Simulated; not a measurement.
# AlN: random displacements, part 2 of 2

The task, for AlN: compute energies and forces of randomly disturbed cells.

DFT PBE, scalar-relativistic, plane waves, PAW. Earlier steps stand in the parts before.

## Step 7: At rms move = 0.361 Å

input.yaml

```yaml
crystal:
  lattice:
    - [4.33969144, 0.0004658802, -0.0359889202]
    - [-0.0004658802, -4.4361494458, 0.0723644978]
    - [0.0359889202, 0.0723644978, -4.4121341851]
  atoms:
    - { symbol: Al, position: [0.4454520176, 0.4632695925, 1.0617538558] }
    - { symbol: Al, position: [0.0426149692, 0.0783368551, 1.0074124096] }
    - { symbol: Al, position: [-0.0160584361, 0.5321122168, 0.5240696348] }
    - { symbol: Al, position: [0.5440462251, -0.0949773073, 0.5764385136] }
    - { symbol: "N", position: [0.7668264703, 0.7628610201, 0.7374118263] }
    - { symbol: "N", position: [0.2501548494, 0.2655192758, 0.7012144544] }
    - { symbol: "N", position: [0.1986213684, 0.8050047809, 0.194832367] }
    - { symbol: "N", position: [0.7683425362, 0.187873566, 0.1968669385] }
basis:
  ecutwfc: 420
kpoints:
  mp_grid: { grid: [6, 6, 6] }
hamiltonian:
  xc: pbe
scf:
  occupations: { method: gaussian, width: 0.05 }
output:
  forces: true
  stress: true
  eigenvalues: true
```

Launch:

```console
dft run input.yaml --threads 2 --pin off --max-ram 5120MiB --backend cpu --events-out ev --progress --plain --runs-dir out
```

Log (excerpt; [...] marks lines left out):

```text
[...]
SCF converged after 6 iterations
Free energy (F): -3684.443521 eV
[...]
E sigma→0 (E₀):  -3684.443521 eV
Fermi energy:    8.206620 eV
[...]
--- Forces (eV/Å), atoms counted from 1 ---
  atom   1  Al     2.64171010    -1.43939286     1.69727097
  atom   2  Al     3.72635720     3.54372508     8.69298540
  atom   3  Al     2.20695099     3.16512128     4.10566976
  atom   4  Al   -19.53929834   -15.77827307    16.03091461
  atom   5  N     14.84177001    10.52219199   -15.18638401
  atom   6  N      1.82073891     0.15264887    -1.47861070
  atom   7  N      5.13369472     7.31052328    -5.42033148
  atom   8  N    -10.83187577    -7.47657622    -8.44153121
[...]
--- Stress (GPa, compression-positive) ---
       66.323787      34.709293      -6.780715
       34.709234      26.152657      -4.376843
       -6.780732      -4.376843      26.995236
  P = ⅓ Tr σ = 39.8239 GPa (398.239 kbar)
--- Band table (eV; the first three rows and the last of 112) ---
  k-point 0: bands = ["-8.2699", "-6.1097", "-5.5790", "-4.9967", "1.3887", "1.9612", "2.2638", "4.2726", "4.4856", "4.8812", "5.4493", "5.6455", "5.8686", "6.4417", "6.8493", "7.0740", "8.8596", "9.2645", "10.1668", "10.9167", "13.7239", "14.2359", "14.4689"]
[...]
```

Run time: 6.5 s. Hardware: 2 threads of Intel Xeon Platinum 8488C (Sapphire Rapids), shared host; peak memory 0.49 GiB.

## Step 8: At rms move = 0.247 Å

input.yaml

```yaml
crystal:
  lattice:
    - [4.3544336237, 0.0409132381, -0.0181284811]
    - [-0.0409132381, -4.3771432593, 0.0305361867]
    - [0.0181284811, 0.0305361867, -4.3614737481]
  atoms:
    - { symbol: Al, position: [0.5816129651, 0.4366765472, 0.9780363531] }
    - { symbol: Al, position: [-0.0241106488, 0.0290747547, 1.004035529] }
    - { symbol: Al, position: [-0.0050335944, 0.50575978, 0.5002432784] }
    - { symbol: Al, position: [0.4954832512, -0.0092137396, 0.4646240678] }
    - { symbol: "N", position: [0.7986918827, 0.7623512478, 0.8014769747] }
    - { symbol: "N", position: [0.235094524, 0.2633145256, 0.7582550006] }
    - { symbol: "N", position: [0.2103020867, 0.7462860503, 0.277262066] }
    - { symbol: "N", position: [0.7079595335, 0.265750834, 0.2160667304] }
basis:
  ecutwfc: 420
kpoints:
  mp_grid: { grid: [6, 6, 6] }
hamiltonian:
  xc: pbe
scf:
  occupations: { method: gaussian, width: 0.05 }
output:
  forces: true
  stress: true
  eigenvalues: true
```

Launch:

```console
dft run input.yaml --threads 2 --pin off --max-ram 5120MiB --backend cpu --events-out ev --progress --plain --runs-dir out
```

Log (excerpt; [...] marks lines left out):

```text
Warning: RAYON_NUM_THREADS=2 ignored (pool sized by the plan → 2); use --threads N
[...]
[... 4 set-up lines as earlier in the session ...]
[...]
Crystal: 8 atoms, lattice volume = 83.117 Å³
Basis set: ecut = 420 eV, 1629 PW (Γ), exchange–correlation on 60×60×60 points (8 copies of the dense FFT grid, shifted against one another)
Bands: 24, of which v1, the nominal top of the filled ones, is band 16 counted from 1 (15 counted from 0)
[... 2 set-up lines as earlier in the session ...]
k-points: 112 of 216 (time reversal used)
[...]
SCF converged after 7 iterations
Free energy (F): -3689.757435 eV
[...]
E sigma→0 (E₀):  -3689.757435 eV
Fermi energy:    8.422878 eV
[...]
--- Forces (eV/Å), atoms counted from 1 ---
  atom   1  Al   -12.58245942   -14.22482606    15.08028866
  atom   2  Al     5.50466760     0.13639310    -2.58070729
  atom   3  Al    -0.00259808     0.48447688    -1.60232817
  atom   4  Al    -1.38657343     0.39847594    -2.35735745
  atom   5  N     -4.83569065     3.88099118     5.26374261
  atom   6  N      1.69303917     0.51520781     1.04497179
  atom   7  N      2.21175857    -2.28334500     2.54954869
  atom   8  N      9.39794683    11.09261642   -17.39826798
[...]
--- Stress (GPa, compression-positive) ---
       16.988564       3.598657     -12.465419
        3.598602      33.231134     -18.664400
      -12.465410     -18.664452      43.512121
  P = ⅓ Tr σ = 31.2439 GPa (312.439 kbar)
--- Band table (eV; the first three rows and the last of 112) ---
[... band rows left out ...]
[...]
```

It took 7.1 s on 2 threads of Intel Xeon Platinum 8488C (Sapphire Rapids), shared host; peak memory 0.5 GiB.

## Step 9: Variant: accuracy low, ecutwfc left out

input.yaml: that of step 8 with these lines changed.

```diff
@@ -14,4 +14,2 @@
     - { symbol: "N", position: [0.7079595335, 0.265750834, 0.2160667304] }
-basis:
-  ecutwfc: 420
 kpoints:
@@ -24,3 +22,4 @@
   forces: true
+  eigenvalues: true
   stress: true
-  eigenvalues: true
+accuracy: low
```

Launch:

```console
dft run input.yaml --threads 2 --pin off --max-ram 5120MiB --backend cpu --events-out ev --progress --plain --runs-dir out
```

Log (excerpt; [...] marks lines left out):

```text
Warning: RAYON_NUM_THREADS=2 ignored (pool sized by the plan → 2); use --threads N
[...]
[... 4 set-up lines as earlier in the session ...]
[...]
Crystal: 8 atoms, lattice volume = 83.117 Å³
Basis set: ecut = 420 eV, 1629 PW (Γ), exchange–correlation on 60×60×60 points (8 copies of the dense FFT grid, shifted against one another)
Bands: 24, of which v1, the nominal top of the filled ones, is band 16 counted from 1 (15 counted from 0)
[... 2 set-up lines as earlier in the session ...]
k-points: 112 of 216 (time reversal used)
[...]
SCF converged after 7 iterations
Free energy (F): -3689.757435 eV
[...]
E sigma→0 (E₀):  -3689.757435 eV
Fermi energy:    8.422878 eV
[...]
--- Forces (eV/Å), atoms counted from 1 ---
  atom   1  Al   -12.58245942   -14.22482606    15.08028866
  atom   2  Al     5.50466760     0.13639310    -2.58070729
  atom   3  Al    -0.00259808     0.48447688    -1.60232817
  atom   4  Al    -1.38657343     0.39847594    -2.35735745
  atom   5  N     -4.83569065     3.88099118     5.26374261
  atom   6  N      1.69303917     0.51520781     1.04497179
  atom   7  N      2.21175857    -2.28334500     2.54954869
  atom   8  N      9.39794683    11.09261642   -17.39826798
[...]
--- Stress (GPa, compression-positive) ---
       16.988564       3.598657     -12.465419
        3.598602      33.231134     -18.664400
      -12.465410     -18.664452      43.512121
  P = ⅓ Tr σ = 31.2439 GPa (312.439 kbar)
--- Band table (eV; the first three rows and the last of 112) ---
[... band rows left out ...]
[...]
```

Run time: 7.1 s. Hardware: 2 threads of Intel Xeon Platinum 8488C (Sapphire Rapids), shared host; peak memory 0.48 GiB.

| run | ending | energy change | pressure (GPa) | gap (eV) | force (eV/Å) | cycles | time |
| --- | --- | --- | --- | --- | --- | --- | --- |
| step 8 | converged | 0 | 31.2 | 0.88 | 24.25 | 7 | 7.1 s |
| variant | converged | 0.0 meV/atom | 31.2 | 0.88 | 24.25 | 7 | 7.1 s |

The changed keys (accuracy and ecutwfc) make no visible difference here (energy 0.0 meV/atom).

## Step 10: rms move = 0.374 Å

input.yaml

```yaml
crystal:
  lattice:
    - [4.3729989547, -0.1567304228, 0.039480496]
    - [0.1567304228, -4.31665418, -0.1732362021]
    - [-0.039480496, -0.1732362021, -4.4439470453]
  atoms:
    - { symbol: Al, position: [0.4218566012, 0.4729461406, 0.9382626943] }
    - { symbol: Al, position: [0.0509704936, -0.0213690088, 0.960506612] }
    - { symbol: Al, position: [-0.0041419181, 0.4959639903, 0.5126150182] }
    - { symbol: Al, position: [0.4806080746, -0.0249488846, 0.5261400473] }
    - { symbol: "N", position: [0.75808533, 0.7161385037, 0.6897649576] }
    - { symbol: "N", position: [0.2615020089, 0.2191590305, 0.7131573476] }
    - { symbol: "N", position: [0.2329382583, 0.8224776727, 0.2676476443] }
    - { symbol: "N", position: [0.7981811516, 0.3196325556, 0.3919056788] }
basis:
  ecutwfc: 420
kpoints:
  mp_grid: { grid: [6, 6, 6] }
hamiltonian:
  xc: pbe
scf:
  occupations: { method: gaussian, width: 0.05 }
output:
  forces: true
  stress: true
  eigenvalues: true
```

Launch:

```console
dft run input.yaml --threads 2 --pin off --max-ram 5120MiB --backend cpu --events-out ev --progress --plain --runs-dir out
```

Log (excerpt; [...] marks lines left out):

```text
Warning: RAYON_NUM_THREADS=2 ignored (pool sized by the plan → 2); use --threads N
[...]
[... 4 set-up lines as earlier in the session ...]
[...]
Crystal: 8 atoms, lattice volume = 83.638 Å³
Basis set: ecut = 420 eV, 1639 PW (Γ), exchange–correlation on 60×60×60 points (8 copies of the dense FFT grid, shifted against one another)
Bands: 24, of which v1, the nominal top of the filled ones, is band 16 counted from 1 (15 counted from 0)
[... 2 set-up lines as earlier in the session ...]
k-points: 112 of 216 (time reversal used)
[...]
SCF converged after 7 iterations
Free energy (F): -3681.239749 eV
[...]
E sigma→0 (E₀):  -3681.238849 eV
Entropy (-TS):   -0.001800 eV (-0.225 meV/atom)
Fermi energy:    8.652013 eV
[...]
--- Forces (eV/Å), atoms counted from 1 ---
  atom   1  Al     5.38645501    -2.28606539    -4.20295582
  atom   2  Al    -5.94526438    -1.10224634     1.65184024
  atom   3  Al    22.53642932   -17.54210382    -7.79078504
  atom   4  Al     4.58892866    -1.61145480     4.70005046
  atom   5  N     -2.04554334    -3.30687033    -8.87721934
  atom   6  N     -1.32541198    -1.93753953    -3.51059130
  atom   7  N      1.28101260     5.07164522    -0.81605496
  atom   8  N    -24.47671448    22.71471044    18.84594216
[...]
--- Stress (GPa, compression-positive) ---
       65.081435      -6.574488     -26.587662
       -6.574517      68.150014      24.089813
      -26.587528      24.089926      42.509992
  P = ⅓ Tr σ = 58.5805 GPa (585.805 kbar)
--- Band table (eV; the first three rows and the last of 112) ---
[... band rows left out ...]
[...]
```

Run time: 6.8 s. Hardware: 2 threads of Intel Xeon Platinum 8488C (Sapphire Rapids), shared host; peak memory 0.49 GiB.

## Step 11: All points together

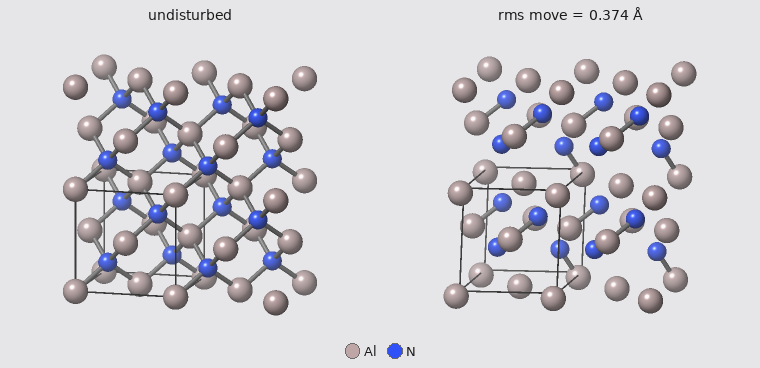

The undisturbed cell and the costliest point of the scan, at one scale, with neighbouring cells.

Collected from the runs (energy zero: the undisturbed cell):

```
rms move (Å)  ΔE (meV/atom)  largest force (eV/Å)  shortest distance (Å)  pressure (GPa)  gap on the mesh (eV)
       0.000            0.0                  0.00                   1.91             0.0                  3.31
       0.066          102.0                  2.61                   1.80             8.9                  2.79
       0.134          188.2                  4.98                   1.73             3.2                  1.52
       0.247          885.8                 24.25                   1.41            31.2                  0.88
       0.361         1550.0                 29.79                   1.38            39.8                  1.31
       0.374         1950.5                 38.34                   1.33            58.6                  0.00
```

Where the gap reads zero, the mesh chosen for the insulator is on the coarse side.

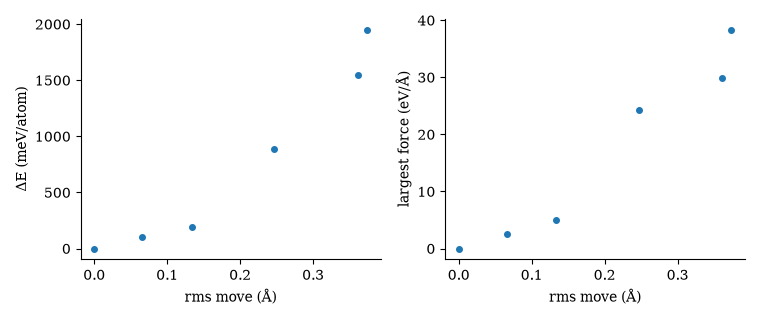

ΔE and largest force along the scan.

## Step 12: Results

The summary covers parts 1 to 2.

```
                                                                        quantity                                      value
                                                                  costliest cell  1950.5 meV/atom at an rms move of 0.374 Å
step 6, run with basis.precision f64, eigensolver.kind davidson (against step 5)                               0.0 meV/atom
                step 9, run with accuracy low, ecutwfc left out (against step 8)                               0.0 meV/atom
```

The cost runs from 102.0 to 1950.5 meV/atom. Energy over the square of the rms move lies between 10.5 and 23.5 eV/Å² per atom; a harmonic solid under isotropic random moves would keep it roughly constant, while strain and close contacts change it. The gap on the mesh, 3.31 eV at the start, reads zero at rms move = 0.374. The final runs have no spin polarisation, so no magnetic state was tried and one may lie lower. Where forces pass 15 eV/Å atoms stand far too close, the PAW spheres overlap strongly and those numbers are rough.
